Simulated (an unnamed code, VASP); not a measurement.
# TiSb2 in two plane-wave programs

Wanted: the spread between two codes on one cell, functional and k mesh.

Calculated with the unnamed code; plane waves, with VASP 6.6.1 beside it; zone-centre phonons at PBEsol and zone-centre phonons at PBE.

## 1. The structure

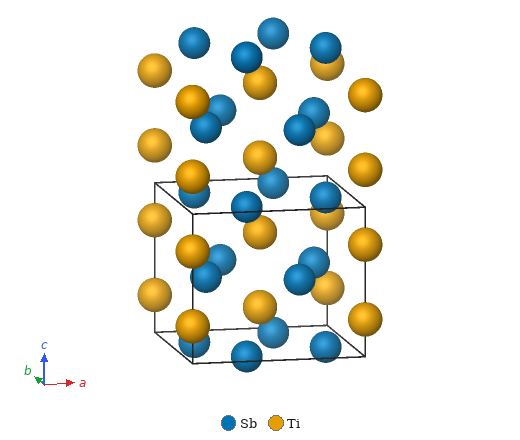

The cell as given, slightly off an axis (antimony blue, titanium orange). 1×1×2 cells are drawn. This picture shows the conventional cell, with its axes. Some periodic images of atoms are drawn too.

## 2. The unnamed code: zone-centre phonons, PBEsol

The unnamed code runs on its default PAW (the set named soft_2) files.

Second derivatives magnify differences that forces hide, and they need a tight electronic threshold.

input.yaml

```yaml
crystal:
  lattice:
    - [-3.3184135678, 3.3184135678, 2.8571312727]
    - [3.3184135678, -3.3184135678, 2.8571312727]
    - [3.3184135678, 3.3184135678, -2.8571312727]
  atoms:
    - { symbol: Sb, position: [0.846930512, 0.653069488, 0.5] }
    - { symbol: Sb, position: [0.346930512, 0.846930512, 0.193861024] }
    - { symbol: Sb, position: [0.153069488, 0.346930512, 0.5] }
    - { symbol: Sb, position: [0.653069488, 0.153069488, 0.806138976] }
    - { symbol: Ti, position: [0.75, 0.75, 0.0] }
    - { symbol: Ti, position: [0.25, 0.25, 0.0] }
hamiltonian:
  xc: pbesol
  pseudopotentials: { kind: paw }
kpoints:
  mp_grid: { grid: [8, 8, 8] }
scf:
  occupations: { method: methfessel_paxton, width: 0.15 }
phonons:
  method: dfpt
  qpoints: [[0, 0, 0]]
```

Command:

```
$ dft run input.yaml --threads 4 --pin off --max-ram 9216MiB --backend cpu --events-out ev --progress --plain --runs-dir out
```

Numbers of over 12 decimals in the logs are rounded to 6 here.

The log of the run:

```text
Engine: dft, aarch64-unknown-linux-gnu
Pseudopotentials: kind: paw
Pseudopotential: Sb, paw, valence charge 15, recommended cutoff 420 eV (normal), Sb.paw
Pseudopotential: Ti, paw, valence charge 12, recommended cutoff 420 eV (normal), Ti.paw
Functional definition: PBEsol
  exchange = pbesol_x
  correlation = pbesol_c
Crystal: 6 atoms, lattice volume = 125.849 Å³
Basis set: ecut = 420 eV, 2497 PW (Γ), exchange–correlation on 80×80×80 points (8 copies of the dense FFT grid, shifted against one another)
Bands: 51, of which v1, the nominal top of the filled ones, is band 42 counted from 1 (41 counted from 0)
Symmetry: 16 space group operations
k-points: 260 of 512 (irreducible under 1 space group operation, time reversal used)
Non-local potential: Sb, projectors of the file, l = 0: 2, l = 1: 2, l = 2: 2, l = 3: 2
Non-local potential: Ti, projectors of the file, l = 0: 3, l = 1: 2, l = 2: 3, l = 3: 1
PAW form: soft (Blöchl's): semilocal exchange-correlation on the pseudo side does not see the compensation charge
PAW frozen core: Sb, regenerated for the run's functional, and the local potential with it (the file was generated under x = pbe(κ = 0.804, μ = 0.219515), c = pbe(β = 0.066725))
PAW frozen core: Ti, regenerated for the run's functional, and the local potential with it (the file was generated under x = pbe(κ = 0.804, μ = 0.219515), c = pbe(β = 0.066725))
PAW one-centre angular grid: Sb, 590 points (default); XC on 64 Gauss nodes
PAW one-centre angular grid: Ti, 590 points (default); XC on 64 Gauss nodes
Initial density: superposition of atomic densities (neutral atoms: chi_scale 0, normalization atom), corrected by the library's trained network
Initial wavefunctions: pseudopotential atomic-orbital guess
Functional: x = pbesol(κ = 0.804, μ = 0.123457), c = pbesol(β = 0.046)
SCF iter   1: F=—  HF=-30582.959787 eV  |F-HF|=—  |Δ(HF+E_count)|=         —  Δρ=5.15e-3  dr2=1.47e-2  ethr=1.77e-3  ⟨swp⟩=7.6  Hψ=58873  notcnv=0
preconditioner: auto → Kerker (q_TF=auto, 2.551 Å⁻¹)  [metal: Δε(μ)=0.016 eV  Ē_g=6.475 eV  σ=0.150 eV  W_gap=0.09  n_scr=34 (ndim 8)  ℏωp=17.5 eV  f_vac=0.000  D(μ)=1.67/eV (n_scr^D=12)]
SCF iter   2: F=—  HF=-30582.956882 eV  |F-HF|=—  |Δ(HF+E_count)|=   2.91e-3  S|Δr|=    0.00e0  Δρ=2.69e-3  dr2=4.31e-3  ethr=1.75e-5  ⟨swp⟩=3.0  Hψ=26020  notcnv=0  defer=3
SCF iter   3: F=—  HF=-30582.956564 eV  |F-HF|=—  |Δ(HF+E_count)|=   3.17e-4  S|Δr|=    0.00e0  Δρ=4.93e-4  dr2=2.69e-4  ethr=5.13e-6  ⟨swp⟩=2.0  Hψ=22846  notcnv=0  defer=3
SCF iter   4: F=—  HF=-30582.956538 eV  |F-HF|=—  |Δ(HF+E_count)|=   2.66e-5  S|Δr|=    0.00e0  Δρ=8.27e-5  dr2=1.00e-5  ethr=3.21e-7  ⟨swp⟩=2.0  Hψ=15518  notcnv=0  defer=3
SCF iter   5: F=—  HF=-30582.956538 eV  |F-HF|=—  |Δ(HF+E_count)|=   6.96e-7  S|Δr|=    0.00e0  Δρ=2.69e-5  dr2=1.10e-6  ethr=1.19e-8  ⟨swp⟩=2.0  Hψ=23642  notcnv=0  defer=3
SCF iter   6: F=—  HF=-30582.956538 eV  |F-HF|=—  |Δ(HF+E_count)|=   9.26e-7  S|Δr|=    0.00e0  Δρ=7.31e-6  dr2=1.49e-7  ethr=1.31e-9  ⟨swp⟩=2.0  Hψ=15949  notcnv=0  defer=3
SCF iter   7: F=—  HF=-30582.956537 eV  |F-HF|=—  |Δ(HF+E_count)|=   2.45e-8  S|Δr|=    0.00e0  Δρ=1.62e-6  dr2=3.29e-9  ethr=1.78e-10  ⟨swp⟩=2.0  Hψ=15967  notcnv=0  defer=3
SCF iter   8: F=—  HF=-30582.956537 eV  |F-HF|=—  |Δ(HF+E_count)|=   1.10e-9  S|Δr|=    0.00e0  Δρ=4.90e-7  dr2=2.58e-10  ethr=3.92e-12  ⟨swp⟩=2.0  Hψ=21692  notcnv=0  defer=3
SCF iter   9: F=—  HF=-30582.956537 eV  |F-HF|=—  |Δ(HF+E_count)|=  8.73e-11  S|Δr|=    0.00e0  Δρ=1.05e-7  dr2=1.49e-11  ethr=1.00e-12  ⟨swp⟩=2.5  Hψ=22352  notcnv=0  defer=3
SCF iter  10: F=-30582.956537 eV  HF=-30582.956537 eV  |F-HF|=3.64e-12  |Δ(HF+E_count)|=    0.00e0  S|Δr|=    0.00e0  Δρ=2.95e-8  dr2=1.42e-12  ethr=1.00e-12  ⟨swp⟩=9.8  Hψ=62247  notcnv=0
SCF 1 converged in 10 iterations: F = -30582.956537 eV  dr2 = 1.42e-12
  greatest PAW one-centre occupation: 0.999 electrons in one spin orbital (limit 2), on the Ti atom at site 5 (counted from 0), in its partial waves of l = 0
DFPT response loops at Γ: preconditioner auto → Kerker (q_TF=auto, 2.551 Å⁻¹) (partly filled bands, converged f_vac=0.000); β = 1.00, the filter's whole step (`scf.mixing.beta` (0.50) is not read by the response loops under this deck's `scf.mixing.preconditioner`; to damp them name `kerker` or `kerker_dos`, under which they read `scf.mixing.beta`, and type it under 1.00, their step now; both keys bind the ground state too); Broyden in place of MSR1
SCF converged after 10 iterations
Stability not checked: this state was not tested for a lower state beside it, because cold or Methfessel-Paxton smearing, or corrected tetrahedra, fill the levels in a way that the test cannot read (fill_not_monotonic; see scf.lower_state_search)
Free energy (F): -30582.956537 eV
Harris-Foulkes:  -30582.956537 eV  (|F-HF|=3.64e-12)
Internal energy: -30582.959019 eV  (E = F + TS)
E sigma→0 (E₀):  -30582.957158 eV
Entropy (-TS):   0.002481 eV (0.414 meV/atom)
Fermi energy:    13.996248 eV
--- Per-component energies (eV) ---
  E_band       = -740.351952
  E_kinetic    = 1385.101840
  E_local      = -6929.781133  (includes V_loc(G=0)·N_el)
  E_nonlocal   = 1481.493066
  E_hartree    = 3144.059655
  E_xc         = -748.882270
  E_vxc        = -637.100972  (∫ρ·V_xc dr)
  E_paw        = -20050.031236  (= ΣΔE_a)
  E_vpaw       = -2328.184366  (= ΣTr[D̂ρ^β])
  E_aug_tail   = 0.000226  (compensation charges beyond the density's cutoff)
  E_ewald      = -8866.525364
  E_core_change = 1.606197  (= ΣΔE_core)
  E_smearing   = 0.002481  (= −TS)
  E_closure    = 0.000000  (closes the sum)
  Σ components = -30582.956537   (vs F -30582.956537, Δ=0.00e0)
--- Band table (eV; the first three rows and the last of 260) ---
  k-point 0: bands = [... 38 lower, 10.8739, 11.5029, 12.2557, 13.0511, 14.3411, 14.7861, 15.4286, 15.4286, ... 5 higher]
  k-point 1: bands = [... 38 lower, 11.4197, 11.4670, 12.1464, 12.9500, 14.5813, 14.9357, 15.2785, 15.5673, ... 5 higher]
  k-point 2: bands = [... 38 lower, 11.8816, 12.0934, 12.2144, 12.7383, 14.6666, 15.0083, 15.5167, 15.7521, ... 5 higher]
  k-point 259: bands = [... 38 lower, 13.3206, 13.3960, 13.4410, 14.5633, 14.5633, 14.6301, 14.7529, 15.9698, ... 5 higher]
--- Phonons (Γ-DFPT): 4 representative perturbations + reference, on 260 of 512 k-points (Σ response iterations 12) ---
  k mesh reduced under 1 symmetry operation, with k and −k counted as one. Each operation leaves every solved perturbation unchanged. A smaller set is not used because it would not reduce the number of displacements times k-points to solve
  ASR residual: 3.351e-5 → 0.000e0 eV/Å²; symmetrization residual: 3.636e-5 eV/Å²
  ASR residual per site (eV/Å²): 2.95e-5 2.95e-5 2.95e-5 2.95e-5 3.35e-5 3.35e-5
  Γ frequencies (cm⁻¹): 0.00 0.00 0.00 88.27 88.27 104.19 110.24 110.24 131.05 140.53 171.86 176.13 180.74 239.76 239.76 264.69 264.69 287.80
  non-analytic LO–TO correction: not included (Born effective charges unavailable; polar crystals: no LO–TO splitting at Γ)
--- Phonons (arbitrary-q DFPT): 1 explicit q-point ---
  q = [0, 0, 0] (of the zone-centre solve; hermiticity 6.70e-6, symmetrization 5.03e-7): -0.00 -0.00 -0.00 88.27 88.27 104.19 110.24 110.24 131.05 140.53 171.86 176.13 180.74 239.76 239.76 264.69 264.69 287.80
  sum rule: each row above includes the acoustic sum rule's correction from the zone centre's row sums; it moved no ω² by more than (0.44 cm⁻¹)²
```

The job ended after 4.5 min (4 threads of Arm Neoverse V1, shared host; peak memory 5.3 GiB).

## 3. VASP: zone-centre phonons, PBEsol

The same cell, functional, mesh and smearing now go to VASP, with its own data sets and cutoff.

Lines of VASP's logs that name or quote its potential files are left out.

INCAR

```
SYSTEM = TiSb2
PREC = Accurate
ENCUT = 450
EDIFF = 1E-08
NELM = 100
ISMEAR = 1
SIGMA = 0.15
LREAL = .FALSE.
ALGO = Normal
GGA = PS
NBANDS = 28
LORBIT = 11
LWAVE = .FALSE.
LCHARG = .FALSE.
KPAR = 4
IBRION = 8
ISIF = 2
```

POSCAR

```
TiSb2
1.0
   -3.3184135678      3.3184135678      2.8571312727
    3.3184135678     -3.3184135678      2.8571312727
    3.3184135678      3.3184135678     -2.8571312727
Sb Ti
4 2
Direct
    0.8469305120      0.6530694880      0.5000000000
    0.3469305120      0.8469305120      0.1938610240
    0.1530694880      0.3469305120      0.5000000000
    0.6530694880      0.1530694880      0.8061389760
    0.7500000000      0.7500000000      0.0000000000
    0.2500000000      0.2500000000      0.0000000000
```

KPOINTS

```
Automatic mesh
0
Gamma
8 8 8
0 0 0
```

Potentials, in the order of the species: Sb and Ti_sv (PBE family, release 64).

Command:

```
$ mpirun -np 4 vasp_std
```

The log of the run:

```text
[banner, memory and clock lines left out]
running    4 mpi-ranks, on    1 nodes
 distrk:  each k-point on    1 cores,    4 groups
 distr:  one band on    1 cores,    1 groups

 POSCAR found type information on POSCAR SbTi
 POSCAR found :  2 types and       6 ions
|                                                                             |
|               ----> ADVICE to this user running VASP <----                  |
|                                                                             |
|     You enforced a specific xc type in the INCAR file but a different       |
|     [... a line on the potential file left out ...]
|     I HOPE YOU KNOW WHAT YOU ARE DOING!                                     |
|                                                                             |

 LDA part: xc-table for (Slater+PW92), standard interpolation
 POSCAR, INCAR and KPOINTS ok, starting setup
 FFT: planning ... GRIDC
 FFT: planning ... GRID_SOFT
 FFT: planning ... GRID
 WAVECAR not read
 entering main loop
       N       E                     dE             d eps       ncg     rms          rms(c)
DAV:   1     0.405823232749E+03    0.40582E+03   -0.18094E+04  3328   0.137E+03
DAV:   2     0.118393808243E+02   -0.39398E+03   -0.38498E+03  3488   0.402E+02
DAV:   3    -0.355120654382E+02   -0.47351E+02   -0.46501E+02  5476   0.123E+02
DAV:   4    -0.400230757093E+02   -0.45110E+01   -0.44889E+01  5136   0.327E+01
DAV:   5    -0.402921856533E+02   -0.26911E+00   -0.26901E+00  4840   0.657E+00    0.147E+01
DAV:   6    -0.391178801536E+02    0.11743E+01   -0.35810E+01  4784   0.366E+01    0.816E+00
DAV:   7    -0.378706478272E+02    0.12472E+01   -0.12922E+01  4608   0.212E+01    0.495E+00
DAV:   8    -0.377312389491E+02    0.13941E+00   -0.11140E+00  4204   0.759E+00    0.753E-01
DAV:   9    -0.377303994094E+02    0.83954E-03   -0.59082E-02  5020   0.187E+00    0.491E-01
DAV:  10    -0.377302881525E+02    0.11126E-03   -0.95793E-03  5220   0.826E-01    0.987E-02
DAV:  11    -0.377301542317E+02    0.13392E-03   -0.16850E-03  4588   0.309E-01    0.548E-02
DAV:  12    -0.377301416534E+02    0.12578E-04   -0.15679E-04  4736   0.744E-02    0.566E-03
DAV:  13    -0.377301409035E+02    0.74991E-06   -0.51042E-06  4720   0.163E-02    0.310E-03
DAV:  14    -0.377301410388E+02   -0.13524E-06   -0.29745E-07  4932   0.342E-03    0.149E-03
DAV:  15    -0.377301409681E+02    0.70692E-07   -0.66095E-08  3864   0.122E-03    0.423E-04
DAV:  16    -0.377301409723E+02   -0.42119E-08   -0.11341E-08  2544   0.713E-04
   1 F= -.37730141E+02 E0= -.37730967E+02  d E =0.247857E-02
 Linear response reoptimize wavefunctions to high precision
DAV:   1    -0.377301409887E+02   -0.16429E-07   -0.42608E-09  2964   0.408E-04
DAV:   2    -0.377301409888E+02   -0.12460E-09   -0.69790E-10  2320   0.183E-04
DAV:   3    -0.377301409889E+02   -0.28194E-10   -0.29165E-10  2256   0.111E-04
 Linear response DOF=           4
 Linear response progress:
  Degree of freedom:   1/  4
       N       E                     dE             d eps       ncg     rms          rms(c)
RMM:   1    -0.327567423692E-01   -0.32757E-01   -0.74312E-03 16692   0.124E+00
RMM:   2    -0.286712284260E-01    0.40855E-02   -0.69443E-03 18573   0.324E-01    0.630E-02
RMM:   3    -0.287328970099E-01   -0.61669E-04   -0.12925E-03 20455   0.134E-01    0.385E-02
RMM:   4    -0.287609568677E-01   -0.28060E-04   -0.27080E-04 19625   0.731E-02    0.202E-02
RMM:   5    -0.287912381930E-01   -0.30281E-04   -0.93732E-05 20510   0.424E-02    0.547E-03
RMM:   6    -0.287931335823E-01   -0.18954E-05   -0.39143E-05 22056   0.211E-02    0.316E-03
RMM:   7    -0.287987421560E-01   -0.56086E-05   -0.11153E-05 22247   0.106E-02    0.107E-03
RMM:   8    -0.287991484532E-01   -0.40630E-06   -0.60051E-06 22772   0.581E-03    0.620E-04
RMM:   9    -0.288008188537E-01   -0.16704E-05   -0.27063E-06 21577   0.366E-03    0.252E-04
RMM:  10    -0.288014121197E-01   -0.59327E-06   -0.88135E-07 22522   0.228E-03    0.117E-04
RMM:  11    -0.288016311169E-01   -0.21900E-06   -0.38319E-07 22777   0.142E-03    0.654E-05
RMM:  12    -0.288017880176E-01   -0.15690E-06   -0.34066E-07 22738   0.939E-04    0.236E-05
RMM:  13    -0.288018637876E-01   -0.75770E-07   -0.16850E-07 22353   0.662E-04    0.229E-05
RMM:  14    -0.288018569987E-01    0.67889E-08   -0.11365E-07 22820   0.495E-04    0.115E-05
RMM:  15    -0.288018847456E-01   -0.27747E-07    0.46768E-08 22359   0.398E-04    0.107E-05
RMM:  16    -0.288019071458E-01   -0.22400E-07   -0.11799E-07 22548   0.336E-04    0.336E-06
RMM:  17    -0.288018919146E-01    0.15231E-07   -0.73714E-08 22371   0.295E-04    0.665E-06
RMM:  18    -0.288019032339E-01   -0.11319E-07   -0.11617E-07 22164   0.270E-04    0.404E-06
RMM:  19    -0.288019224020E-01   -0.19168E-07   -0.11578E-07 21681   0.255E-04    0.441E-06
RMM:  20    -0.288019129269E-01    0.94751E-08   -0.63600E-08 21966   0.243E-04    0.331E-06
 first order change of Fermi-energy  -0.16327E-01
 force on displaced ion       1 direction 1 :  -8.467   0.333   0.000
 Linear response progress:
  Degree of freedom:   2/  4
       N       E                     dE             d eps       ncg     rms          rms(c)
RMM:   1    -0.311424686583E-01   -0.31142E-01   -0.87426E-06 16576   0.116E+00
RMM:   2    -0.286723307858E-01    0.24701E-02   -0.60339E-03 17984   0.293E-01    0.434E-02
RMM:   3    -0.287954389892E-01   -0.12311E-03   -0.11327E-03 20963   0.110E-01    0.257E-02
RMM:   4    -0.288881227722E-01   -0.92684E-04   -0.21248E-04 20705   0.564E-02    0.454E-03
RMM:   5    -0.288845153097E-01    0.36075E-05   -0.69576E-05 21235   0.256E-02    0.303E-03
RMM:   6    -0.288905581379E-01   -0.60428E-05   -0.17996E-05 21897   0.136E-02    0.981E-04
RMM:   7    -0.288878855981E-01    0.26725E-05   -0.65139E-06 22325   0.743E-03    0.397E-04
RMM:   8    -0.288889297056E-01   -0.10441E-05   -0.23494E-06 21919   0.431E-03    0.236E-04
RMM:   9    -0.288893310010E-01   -0.40130E-06   -0.57349E-07 22213   0.259E-03    0.113E-04
RMM:  10    -0.288896675002E-01   -0.33650E-06    0.74776E-08 22065   0.163E-03    0.501E-05
RMM:  11    -0.288896671309E-01    0.36926E-09    0.67243E-08 22220   0.106E-03    0.304E-05
 first order change of Fermi-energy  -0.14943E-03
 force on displaced ion       1 direction 3 :   0.001  -0.001  -4.462
 Linear response progress:
  Degree of freedom:   3/  4
       N       E                     dE             d eps       ncg     rms          rms(c)
RMM:   1    -0.803007471577E+00   -0.80301E+00    0.48961E+00  8416   0.114E+02
RMM:   2    -0.738269450509E+00    0.64738E-01   -0.52656E-01 15833   0.502E+00    0.160E-01
RMM:   3    -0.737223501158E+00    0.10459E-02   -0.27495E-02 17956   0.114E+00    0.710E-02
RMM:   4    -0.737982661718E+00   -0.75916E-03   -0.12678E-02 21751   0.505E-01    0.258E-02
RMM:   5    -0.738982638106E+00   -0.99998E-03   -0.30022E-03 21936   0.213E-01    0.168E-02
RMM:   6    -0.739287255148E+00   -0.30462E-03   -0.74887E-04 22156   0.103E-01    0.129E-02
RMM:   7    -0.739420481030E+00   -0.13323E-03   -0.24504E-04 21948   0.600E-02    0.110E-02
RMM:   8    -0.739879970246E+00   -0.45949E-03   -0.89845E-05 20684   0.421E-02    0.365E-03
RMM:   9    -0.739786195313E+00    0.93775E-04   -0.44282E-05 21900   0.242E-02    0.101E-03
RMM:  10    -0.739755212323E+00    0.30983E-04   -0.23357E-05 22412   0.159E-02    0.597E-04
RMM:  11    -0.739745363857E+00    0.98485E-05   -0.14008E-05 21853   0.103E-02    0.317E-04
RMM:  12    -0.739749974377E+00   -0.46105E-05   -0.10244E-05 22094   0.752E-03    0.266E-04
RMM:  13    -0.739754622289E+00   -0.46479E-05   -0.74075E-06 21968   0.539E-03    0.214E-04
RMM:  14    -0.739755704923E+00   -0.10826E-05   -0.57229E-06 22069   0.419E-03    0.200E-04
[...]
RMM:  19    -0.739762776689E+00   -0.10532E-06   -0.21642E-06 22315   0.188E-03    0.273E-05
RMM:  20    -0.739762727206E+00    0.49482E-07   -0.18845E-06 22083   0.171E-03    0.415E-05
RMM:  21    -0.739762824445E+00   -0.97239E-07   -0.15784E-06 22378   0.157E-03    0.469E-05
RMM:  22    -0.739762747324E+00    0.77121E-07   -0.15222E-06 21988   0.147E-03    0.563E-05
RMM:  23    -0.739762778370E+00   -0.31046E-07   -0.12752E-06 22582   0.138E-03    0.602E-05
RMM:  24    -0.739762830861E+00   -0.52491E-07   -0.11987E-06 22558   0.130E-03    0.643E-05
RMM:  25    -0.739762860060E+00   -0.29199E-07   -0.10094E-06 22496   0.124E-03    0.679E-05
RMM:  26    -0.739762889704E+00   -0.29644E-07   -0.90604E-07 22476   0.118E-03    0.709E-05
 first order change of Fermi-energy  -0.44039E-03
 force on displaced ion       5 direction 1 :  -9.987   0.000   0.000
 Linear response progress:
  Degree of freedom:   4/  4
       N       E                     dE             d eps       ncg     rms          rms(c)
RMM:   1    -0.666762706944E+00   -0.66676E+00    0.21587E+01  4431   0.119E+02
RMM:   2    -0.607637249105E+00    0.59125E-01   -0.52920E-01  7810   0.474E+00    0.198E-01
RMM:   3    -0.606915626603E+00    0.72162E-03   -0.30457E-02  8619   0.115E+00    0.911E-02
RMM:   4    -0.608295160460E+00   -0.13795E-02   -0.15347E-02 10866   0.507E-01    0.345E-02
RMM:   5    -0.609063671826E+00   -0.76851E-03   -0.30470E-03 10803   0.198E-01    0.144E-02
RMM:   6    -0.609276723348E+00   -0.21305E-03   -0.10066E-03 11093   0.975E-02    0.131E-02
RMM:   7    -0.609447480030E+00   -0.17076E-03   -0.27915E-04 10842   0.551E-02    0.104E-02
RMM:   8    -0.609808116433E+00   -0.36064E-03   -0.10451E-04 10466   0.372E-02    0.276E-03
RMM:   9    -0.609821069468E+00   -0.12953E-04   -0.43108E-05 10927   0.218E-02    0.144E-03
RMM:  10    -0.609783585647E+00    0.37484E-04   -0.21602E-05 10918   0.127E-02    0.555E-04
RMM:  11    -0.609767227868E+00    0.16358E-04   -0.13046E-05 10918   0.848E-03    0.351E-04
RMM:  12    -0.609768489912E+00   -0.12620E-05   -0.89793E-06 10826   0.609E-03    0.214E-04
RMM:  13    -0.609772679351E+00   -0.41894E-05   -0.86023E-06 10949   0.451E-03    0.143E-04
RMM:  14    -0.609775351081E+00   -0.26717E-05   -0.73467E-06 10896   0.353E-03    0.805E-05
RMM:  15    -0.609776417414E+00   -0.10663E-05   -0.69258E-06 10810   0.294E-03    0.476E-05
RMM:  16    -0.609774587140E+00    0.18303E-05   -0.63778E-06 10860   0.253E-03    0.567E-05
RMM:  17    -0.609774476755E+00    0.11038E-06   -0.53140E-06 11190   0.222E-03    0.573E-05
RMM:  18    -0.609774518293E+00   -0.41538E-07   -0.49731E-06 11116   0.200E-03    0.814E-05
RMM:  19    -0.609775393033E+00   -0.87474E-06   -0.43197E-06 10955   0.185E-03    0.676E-05
RMM:  20    -0.609775492034E+00   -0.99001E-07   -0.41671E-06 11286   0.171E-03    0.752E-05
RMM:  21    -0.609775588716E+00   -0.96682E-07   -0.36812E-06 11254   0.161E-03    0.734E-05
 first order change of Fermi-energy   0.19558E-03
 force on displaced ion       5 direction 3 :   0.000   0.000  -9.232
 Linear response finished
```

(Continued in part 2 of 2.)

[Lines on the potential files, build, host, timing and source positions are cut from VASP's logs without a mark.]

[Logs are printed without paths, hosts, clocks, repeated set-up lines and the standing remarks that a program may print on its own settings, such as how far it seeks lower states.]

[Hosts, paths, dates, database ids (printed as entryN), source tags and the programs' standing remarks are cut or masked in the printed files.]
